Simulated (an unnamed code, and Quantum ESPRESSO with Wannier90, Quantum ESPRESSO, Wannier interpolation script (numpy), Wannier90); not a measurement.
## Fe in the unnamed code and in Quantum ESPRESSO with Wannier90

The same cell of Fe goes through two programs. Which numbers are robust?

Calculated with the unnamed code, and Quantum ESPRESSO with Wannier90; PBEsol, plane waves, spinors with spin–orbit coupling; Wannier interpolation.

### 1. Starting point

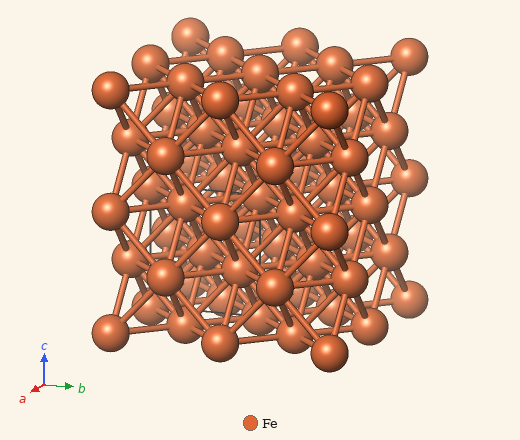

The starting structure, seen slightly off an axis (iron orange). 2×2×2 cells are drawn. This picture shows the conventional cell, with its axes. Some periodic images of atoms are drawn too.

The cell is taken from the Materials Project. This is not the structure that the element takes at ambient conditions.

### 2. SCF on spinors, the unnamed code

Anomalous and spin Hall currents need spin–orbit coupling here, so the states are spinors from the start. The run fixes the density and the energy scale for the windows of the Wannier step. With the coupling on, the direction of the moments lowers the symmetry and decides which components may be finite. A path through the zone is solved too, as a test for the model.

Starting order: parallel moments, majority spin along (0.00, 0.00, 1.00).

The input, input.yaml:

```yaml
crystal:
  lattice:
    - [1.7000753688, -1.7262356591, 0.0]
    - [1.7000753688, 1.7262356591, 0.0]
    - [0.0, 0.0, 3.7097032485]
  atoms:
    - { symbol: Fe, position: [0.5, 0.5, 0.5], spin: 2.8, spin_axis: [0.0, 0.0, 1.0] }
    - { symbol: Fe, position: [0.0, 0.0, 0.0], spin: 2.8, spin_axis: [0.0, 0.0, 1.0] }
kpoints:
  mp_grid: { grid: [9, 9, 6] }
  band_path:
    path:
      - [0.0, 0.0, 0.0]
      - [-0.5, 0.5, 0.0]
      - [-0.2824614287, 0.7175385713, 0.0]
      - [0.2824614287, 0.2824614287, 1.0]
      - [0.0, 0.0, 1.0]
      - [-0.2912211874, 0.2912211874, 1.0]
    npoints: 15
scf:
  occupations: { method: fermi_dirac, width: 0.05 }
  n_extra_bands: 22
  max_iter: 120
hamiltonian:
  xc: pbesol
  pseudopotentials: { kind: nc_fr }
magnetization:
  noncollinear: true
  spin_orbit: true
basis:
  ecutwfc: 980.0
output:
  write_bands: true
  eigenvalues: true
checkpoint:
  write: ck
```

Launch:

```sh
$ dft run input.yaml --threads 2 --pin off --max-ram 6144MiB --backend cpu --events-out ev --progress --plain --runs-dir out
```

Numbers of over 12 decimals in the logs are rounded to 6 here.

What it wrote:

```text
Warning: basis.ecutwfc = 980 eV is below the records' recommended 1224.512381 eV, and the density's cutoff is lower with it unless basis.ecutrho_ratio is high enough to keep the records' density cutoff: compare with a run at a higher cutoff
scf.n_extra_bands = 22 over 32 filled bands (N_el = 32.0): the run solves 54 bands
Engine: dft, aarch64-unknown-linux-gnu
Pseudopotentials: kind: nc_fr
[...]
k-point 0: bands = [... 28 lower, 19.0746, 19.4530, 19.4685, 19.5736, 19.6268, 20.5313, 20.9323, 21.2087, ... 18 higher]
  k-point 1: bands = [... 28 lower, 19.0235, 19.2557, 19.3641, 19.6166, 19.7127, 19.7635, 20.3392, 20.3671, ... 18 higher]
  k-point 2: bands = [... 28 lower, 18.5735, 18.7707, 18.8626, 18.9064, 19.3378, 19.8351, 20.0163, 20.1399, ... 18 higher]
  k-point 99: bands = [... 28 lower, 18.2197, 18.2197, 19.8108, 19.8108, 20.6537, 20.6537, 22.0918, 22.0918, ... 18 higher]
[key lines of the parts left out:]
SCF converged after 14 iterations
Magnetization: |M| = 4.6314 μB,  M = (-0.0000, +0.0000, +4.6314) μB
Free energy (F): -6813.183684 eV
Fermi energy:    19.470360 eV
```

It took 1.7 min on 2 threads of Arm Neoverse V1, shared host; peak memory 0.68 GiB.

Read from the output:

* Fermi energy: 19.47 eV
* magnetization: 4.631 μB

The run ends ferromagnetic, in the typed pattern.

The cutoff lies under the one recommended for these potentials, to save time; total energies need not be converged at it.

### 3. The Wannier set

The dense sums are done on a tight-binding model made from this coarse mesh. The frozen window covers the Fermi energy, where the model has to be best; the outer window reaches high to give the trial orbitals states to project on.

Trial orbitals: Fe 4s, Fe 4p and Fe 3d (36 spinor functions). The windows are counted from the Fermi energy of the run before: outer to 48.0 eV above it, frozen to 3.0 eV.

input.yaml, the sections that differ from step 2:

```yaml
kpoints:
  mp_grid: { grid: [9, 9, 6] }
checkpoint:
  read: ck
  post_process_only: true
output:
  wannier:
    kmesh: [6, 6, 4]
    projections:
      - { species: Fe, l: s, shell: 4 }
      - { species: Fe, l: p, shell: 4 }
      - { species: Fe, l: d, shell: 3 }
    seedname: w
    disentanglement:
      window: [10.41, 67.47]
      frozen_window: [10.41, 22.47]
      conv_tol: 1.0e-07
      mix: 0.5
    minimise: true
    conv_tol: 1.0e-05
    max_iter: 1500
    write_tb: true
    ahc: { kmesh: [18, 18, 12], sigma_tolerance_s_per_cm: 10.0 }
# crystal, scf, hamiltonian, magnetization, basis: as in step 2
```

What it wrote:

```text
[...]
Fe: the file doesn't list 4p, so it is added from the neutral free atom
[...]
Crystal: 2 atoms, lattice volume = 21.774 Å³
Basis set: ecut = 980 eV, 1515 PW (Γ)
Bands: 54, of which v1, the nominal top of the filled ones, is band 32 counted from 1 (31 counted from 0)
Symmetry: 8 space group operations + 8 with time reversal
[...]
k-points: 100 of 486 (time reversal used)
[...]
WARN: <dir> 6712 periodic images of 6712 elements of H(R) lie 4.88e-4 to 1.95e-3 Å beyond their element's nearest image, near the 9.77e-4 Å window within which an element is shared among its images; whether they share it moves the interpolated H(k) by 6.0e-2 eV (Frobenius norm, root mean square over the Brillouin zone); at the model's own mesh points H(k) does not change
[key lines of the parts left out:]
Magnetization: |M| = 4.6314 μB,  M = (-0.0000, -0.0000, +4.6314) μB
Free energy (F): -6813.183684 eV
Fermi energy:    19.470360 eV
```

It took 13 min on 2 threads; peak memory 1.7 GiB; 25 min of CPU time.

Numbers from this step:

- gauge-invariant spread: 21.24 Å²
- total spread: 27.17 Å²
- line searches of the spread: 61
- subspace iterations: 87
- mean miss of frozen states between mesh points: 0.004553 eV

The run warns that some states missed the solver's threshold; the test on the path below shows whether that reached the model.

### 4. Interpolation on dense meshes

Now the model is summed over the zone. Several meshes show the convergence; the finer ones use the symmetry of the state to skip equivalent points.

A script picks the subspace from the projections, lowers the spread by a short descent, and takes spin and orbital operators from the orthonormalised projections. Pairs of states closer than 0.02 eV are damped in the spin and orbital sums (the key broadening serves the optics alone). Meshes are rounded to multiples of the Wannier mesh, and the results are averaged over the point group, which imposes its zeros and equalities. The tops of the windows are set anew from the energies on the Wannier mesh. The key l_leaves_out drops the listed p shells from the orbital operator. Vectors are given as (σ_yz, σ_zx, σ_xy). The axis is that of the majority spin, which the programs print as a positive magnetization (up less down electrons); the magnetic moment of electrons points against their spin, so papers that count along it give the other sign.

The input, berry.in:

```
seed = w
model = projections
fermi_energy = 19.47036
temperature = 300
threads = 2
electrons = 16
moments = -0.000 0.000 2.300  0.000 0.000 2.301
meshes = 18 18 12  36 36 24  54 54 36
reduce_mesh = true
outer_window = 10.41 67.07
frozen_window = 10.41 22.47
subspace_iterations = 15
spread_steps = 150
start = atomic
l_leaves_out = 3 4  # p shells of the metals
broadening = 0.1
plane = -0.5 -0.0 -0.5  1 0 0  0 0 1
plane_points = 61
node_window = 0.2
node_mesh = 14
tight_binding_limit = true
bands_file = bands.tsv
path = 0 0 0  -0.5 0.5 0  -0.28246143 0.71753857 0  0.28246143 0.28246143 1  0 0 1  -0.29122119 0.29122119 1
check_window = 1.5
```

Launch:

```sh
$ python berry.py berry.in
```

What it wrote:

```text
Wannier interpolation of Berry-phase quantities

 bands 86, functions 36, k-points 144 (6 6 4), neighbours 8
 states in the outer window: 52 to 69; frozen: 20 to 24
 subspace: Omega_I = 21.4343 A^2 after 15 iterations; least singular value of the projections 6.04e-02; spread descent 19 steps; share on the trial orbitals 0.9907
 total spread 34.9535 A^2
   n      centre (A)                     spread (A^2)
   1    1.7001    0.0000    1.8549     1.3959
   2    1.7001    0.0000    1.8549     1.4285
   3    0.0000    0.0000    0.0000     1.3959
   4    0.0000    0.0000    0.0000     1.4285
   5    1.7001    0.0000    1.8549     1.6123
   6    1.7001    0.0000    1.8549     1.6752
[...]
sums are averaged over 8 operations of the point group (4 with time reversal)
 Fermi level of the model for 16 electrons at 300 K: 19.4647 eV (-6 meV from the typed one)

 bands on the path within 1.5 eV of the Fermi level: miss against the run's own, r.m.s. 14.4 meV, largest 136 meV (1303 levels)
 model ready after 19 s

 anomalous Hall conductivity at the Fermi level (S/cm)
   mesh            T = 0: yz          zx          xy    |  T: yz          zx          xy       seconds   points summed
   18   18   12          0.0         0.0     -1223.7  |         0.0         0.0     -1336.9       6.0      3888
   36   36   24          0.0         0.0     -1363.4  |         0.0         0.0     -1479.5      11.1      7488
   54   54   36          0.0         0.0     -1352.9  |         0.0         0.0     -1468.6      26.8     18000
 mesh 18 18 12: spin Hall z:xy x:yz y:zx    -234.1    1415.3     790.5; orbital    2115.2    1690.7    2512.5; Nernst   0.000   0.000  -5.626
 mesh 36 36 24: spin Hall z:xy x:yz y:zx    -288.9    2023.8     441.8; orbital    2116.3    1667.5    2503.0; Nernst   0.000   0.000  -4.118
 mesh 54 54 36: spin Hall z:xy x:yz y:zx    -258.9    1775.6     534.9; orbital    2152.9    1607.9    2502.7; Nernst   0.000   0.000  -3.314
 without the off-diagonal position elements, mesh 36 36 24, at T:         0.0         0.0     -1474.8
 largest part removed by the averaging on the shifted mesh 18 18 12 (noise of model and mesh): ahc 25, shc 394, ohc 98

 at the Fermi level, T = 300 K: states below 15.995, density of states 2.292 /eV a cell
 anomalous Nernst conductivity yz zx xy (A/(m K)):     0.000     0.000    -3.314
 plasma energies xx yy zz (eV):    6.415    6.488    6.151
 spin moment of the model (muB):    0.000    0.000    4.624
 orbital moment about the atoms (muB):   0.0000   0.0000   0.1243
 spin Hall conductivity ((hbar/e) S/cm); rows current, columns field
   x         0.0        0.0        0.0
             0.0        0.0     1775.6
             0.0     -558.9        0.0
   y         0.0        0.0    -1469.1
             0.0        0.0        0.0
           534.9        0.0        0.0
   z         0.0     -258.9        0.0
           248.0        0.0        0.0
             0.0        0.0        0.0
 orbital (atom-centred) Hall conductivity ((hbar/e) S/cm); rows current, columns field
   x         0.0        0.0        0.0
             0.0        0.0     1607.9
             0.0    -2493.9        0.0
   y         0.0        0.0    -1691.2
             0.0        0.0        0.0
          2502.7        0.0        0.0
   z         0.0     2152.9        0.0
         -2252.5        0.0        0.0
             0.0        0.0        0.0
[...]
curvature map on 61 x 61 points: largest |Omega| x y z (A^2)       49.8       48.6      258.3

 touching points of neighbouring bands within 0.2 eV: 40 found (6 s; the search isn't exhaustive)
    k (fractional)              lower band  E-EF (eV)  Chern number
  -0.3191   0.4894  -0.5000       15      -0.024 line or unresolved
   0.4894  -0.3191  -0.5000       15      -0.024 line or unresolved
  -0.4895   0.3167  -0.5000       15      -0.030 line or unresolved
   0.3167  -0.4895  -0.5000       15      -0.030 line or unresolved
   0.0137  -0.4883  -0.4203       15      -0.137 line or unresolved
  -0.4883   0.0137  -0.4203       15      -0.137 line or unresolved
  -0.4178   0.3772  -0.2768       15       0.051 line or unresolved
   0.3772  -0.4178  -0.2768       15       0.051 line or unresolved
   0.0049  -0.4880   0.4585       15      -0.007 line or unresolved
  -0.4880   0.0049   0.4585       15      -0.007 line or unresolved
  -0.4855  -0.0010  -0.4916       16       0.039 line or unresolved
  -0.0010  -0.4855  -0.4916       16       0.039 line or unresolved
  -0.4287  -0.3469  -0.0545       13      -0.192 line or unresolved
  -0.3469  -0.4287  -0.0545       13      -0.192 line or unresolved
   0.3675   0.2260   0.0000       16       0.022 line or unresolved
   0.2260   0.3675   0.0000       16       0.022 line or unresolved
   0.3692  -0.4919   0.1749       13       0.100 line or unresolved
  -0.4919   0.3692   0.1749       13       0.100 line or unresolved
   0.4758  -0.0136   0.5000       15      -0.009 line or unresolved
  -0.0136   0.4758  -0.5000       15      -0.009 line or unresolved
   0.0871   0.0655  -0.0527       15      -0.028 line or unresolved
  -0.1353  -0.1998   0.0863       16      -0.116 line or unresolved
  -0.1998  -0.1353   0.0863       16      -0.116 line or unresolved
   0.3736  -0.4944  -0.1867       13       0.125 line or unresolved
  -0.4944   0.3736  -0.1867       13       0.125 line or unresolved
  -0.1333  -0.0624   0.0042       17       0.197 line or unresolved
  -0.0624  -0.1333   0.0042       17       0.197 line or unresolved
   0.4238   0.4512  -0.2879       13       0.035 line or unresolved
   0.0768   0.0779   0.1630       17       0.185 line or unresolved
   0.0910  -0.1319   0.1541       16      -0.107 line or unresolved
  -0.1319   0.0910   0.1541       16      -0.107 line or unresolved
   0.0098  -0.0506   0.0828       15       0.014 line or unresolved
  -0.0506   0.0098   0.0828       15       0.014 line or unresolved
   0.4424   0.4388   0.2920       13       0.023 line or unresolved
  -0.2047   0.1504   0.0906       16      -0.043 line or unresolved
   0.1504  -0.2047   0.0906       16      -0.043 line or unresolved
   0.1474   0.0184   0.1509       16      -0.105 line or unresolved
   0.0184   0.1474   0.1509       16      -0.105 line or unresolved
   0.0840  -0.1319   0.0000       16       0.049 line or unresolved
  -0.1319   0.0840   0.0000       16       0.049 line or unresolved

 done after 83 s
```

It took 83 s on 2 threads; peak memory 0.69 GiB.

The model follows the run's bands within 1.5 eV of the Fermi energy to 14 meV r.m.s. and 136 meV at worst, inside the 50 and 400 meV that were set as limits.

On the meshes from coarse to fine the Hall conductivity along the spin axis at 300 K reads -1337, -1480 and -1469 S/cm. The last step changes it by under 1 %, so at the Fermi energy the sum has settled for this model.

On the meshes from coarse to fine the spin Hall component z:xy at 300 K reads -234, -289 and -259 (hbar/e) S/cm. The last step changes it by about 12 %, so the sum is not converged.

T = 300 K, mesh [54, 54, 36]. Anomalous Hall conductivity, xy against shift of the Fermi energy, zero at the neutral filling:

```csv
shift of the Fermi energy (eV),"anomalous Hall conductivity, xy (S/cm)"
-1.4,-130
-1.2,10.7
-1.0,-610
-0.8,-518
-0.6,-1317
-0.4,-918
-0.2,-1187
0.0,-1469
0.2,-961
0.4,-782
0.6,-594
0.8,-442
1.0,-275
1.2,-205
1.4,-606
```

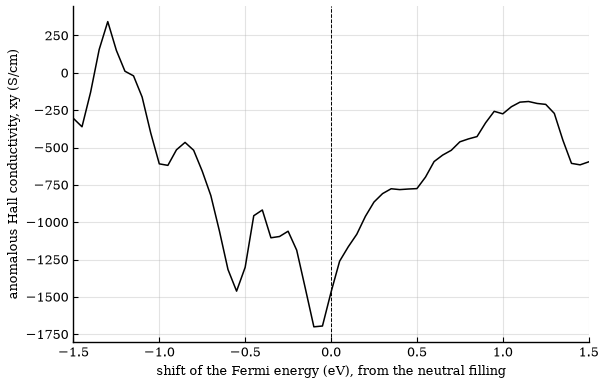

Anomalous Hall conductivity, xy against shift of the Fermi energy.

T = 300 K, mesh [54, 54, 36]. The spin Hall conductivity, z:xy by shift of the Fermi energy, zero at the neutral filling:

```csv
shift of the Fermi energy (eV),"spin Hall conductivity, z:xy ((hbar/e) S/cm)"
-1.4,-376
-1.2,-276
-1.0,22
-0.8,97
-0.6,324
-0.4,416
-0.2,251
0.0,-259
0.2,-300
0.4,-196
0.6,-118
0.8,-120
1.0,-92.4
1.2,-73.7
1.4,-130
```

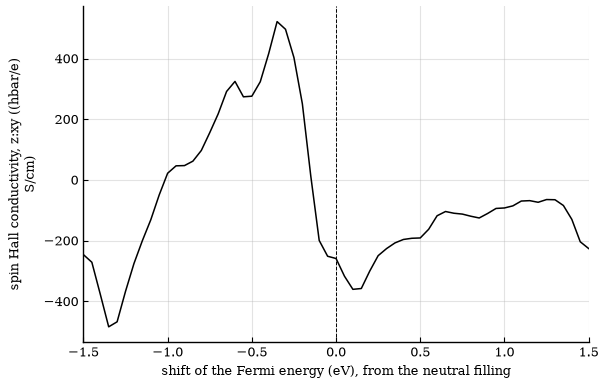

Spin Hall conductivity, z:xy, plotted against shift of the Fermi energy.

### 5. SCF on spinors, Quantum ESPRESSO

The second program starts from the same cell and the same pattern of moments (typed as fractions of the valence charge, somewhat larger).

Starting order: parallel moments, majority spin along (0.00, 0.00, 1.00).

The input, scf.in:

```
&control
  calculation = 'scf', prefix = 'w', outdir = './tmp', pseudo_dir = './pseudo'
/
&system
  ibrav = 0, nat = 2, ntyp = 1
  ecutwfc = 77
  occupations = 'smearing', smearing = 'fd', degauss = 0.003675
  nbnd = 55
  noncolin = .true., lspinorb = .true.
  starting_magnetization(1) = 0.262, angle1(1) = 0.0000, angle2(1) = 0.0000
/
&electrons
  conv_thr = 1e-09, mixing_beta = 0.4, mixing_mode = 'plain', electron_maxstep = 100
/
CELL_PARAMETERS angstrom
 1.70007537 -1.72623566 0.00000000
 1.70007537 1.72623566 0.00000000
 0.00000000 0.00000000 3.70970325
ATOMIC_SPECIES
 Fe 1.0 Fe.upf
ATOMIC_POSITIONS crystal
 Fe 0.50000000 0.50000000 0.50000000
 Fe 0.00000000 0.00000000 0.00000000
K_POINTS automatic
 9 9 6 0 0 0
```

Launch:

```sh
$ OMP_NUM_THREADS=1 mpirun -n 2 pw.x -nk 2 -in scf.in > scf.out
```

What it wrote:

```text
[excerpt: banner, timings and solver notes left out]
Program PWSCF v.7.5 starts
     bravais-lattice index     =            0
     lattice parameter (alat)  =       4.5785  a.u.
     unit-cell volume          =     146.9380 (a.u.)^3
     number of atoms/cell      =            2
     number of atomic types    =            1
     number of electrons       =        32.00
     number of Kohn-Sham states=           55
[...]
Called by *egterg:
     Called by h_psi:
     General routines
     Parallel routines
=------------------------------------------------------------------------------=
   JOB DONE.
=------------------------------------------------------------------------------=
=------------------------------------------------------------------------------=
   JOB DONE.
=------------------------------------------------------------------------------=
[key lines of the parts left out:]
total magnetization       =     0.00    -0.00     4.63 Bohr mag/cell
!    total energy              =    -500.77732324 Ry
the Fermi energy is    19.4722 ev
convergence has been achieved in  13 iterations
```

Hardware: 2 MPI ranks.

Numbers from this step:

* Fermi energy: 19.47 eV
* magnetization: 0, 0, 4.63 μB
* absolute magnetization: 4.78 μB

The run ends ferromagnetic, in the typed pattern.

### 6. States on the Wannier mesh

This interface needs every point of a uniform mesh, without symmetry, and many empty states for the outer window.

The input, nscf.in:

```
&control
  calculation = 'nscf', prefix = 'w', outdir = './tmp', pseudo_dir = './pseudo', verbosity = 'low'
/
&system
  ibrav = 0, nat = 2, ntyp = 1
  ecutwfc = 77
  occupations = 'smearing', smearing = 'fd', degauss = 0.003675
  nbnd = 90
  noncolin = .true., lspinorb = .true.
  starting_magnetization(1) = 0.262, angle1(1) = 0.0000, angle2(1) = 0.0000
  nosym = .true., noinv = .true.
/
&electrons
  conv_thr = 1e-09, mixing_beta = 0.4, mixing_mode = 'plain', electron_maxstep = 100, diago_full_acc = .true.
/
CELL_PARAMETERS angstrom
 1.70007537 -1.72623566 0.00000000
 1.70007537 1.72623566 0.00000000
 0.00000000 0.00000000 3.70970325
ATOMIC_SPECIES
 Fe 1.0 Fe.upf
ATOMIC_POSITIONS crystal
 Fe 0.50000000 0.50000000 0.50000000
 Fe 0.00000000 0.00000000 0.00000000
K_POINTS crystal
144
 0.0000000000 0.0000000000 0.0000000000 0.00694444
 0.0000000000 0.0000000000 0.2500000000 0.00694444
 0.0000000000 0.0000000000 0.5000000000 0.00694444
 ... (the rest of the uniform mesh)
```

Launch:

```sh
$ OMP_NUM_THREADS=1 mpirun -n 2 pw.x -nk 2 -in nscf.in > nscf.out
```

What it wrote:

```text
[excerpt: banner, timings and solver notes left out]
[banner, memory and clock lines left out]
     bravais-lattice index     =            0
     lattice parameter (alat)  =       4.5785  a.u.
     unit-cell volume          =     146.9380 (a.u.)^3
     number of atoms/cell      =            2
     number of atomic types    =            1
     number of electrons       =        32.00
     number of Kohn-Sham states=           90
     kinetic-energy cutoff     =      77.0000  Ry
     charge density cutoff     =     308.0000  Ry
[...]
new r_m :   0.4125 (alat units)  1.8886 (a.u.) for type    1
     The potential is recalculated from file :
     ./tmp/w.save/charge-density
     Starting wfcs are   40 randomized atomic wfcs +   50 random wfcs
     Band Structure Calculation
     End of band structure calculation
     Number of k-points >= 100: set verbosity='high' to print the bands.
     the Fermi energy is    19.4583 ev
     (compare with:    19.4722 eV, computed in scf)
     XML data file, pseudopotentials, collected wavefunctions
```

(Part 1 of 2 ends here.)

[Logs and program files are shortened in this print: banners, set-up blocks, solver, clock and traceback lines can be left out without a mark of their own.]

[Logs are printed without paths, hosts, clocks, repeated set-up lines and the standing remarks that a program may print on its own settings, such as how far it seeks lower states.]

[Hosts, paths, dates, database ids (printed as entryN), source tags and the programs' standing remarks are cut or masked in the printed files.]

[Where a cell is said to come from a database of computed structures, the database is the Materials Project.]

[Lattice constants of own cells that a recipe calls measured were typed without a cited source.]
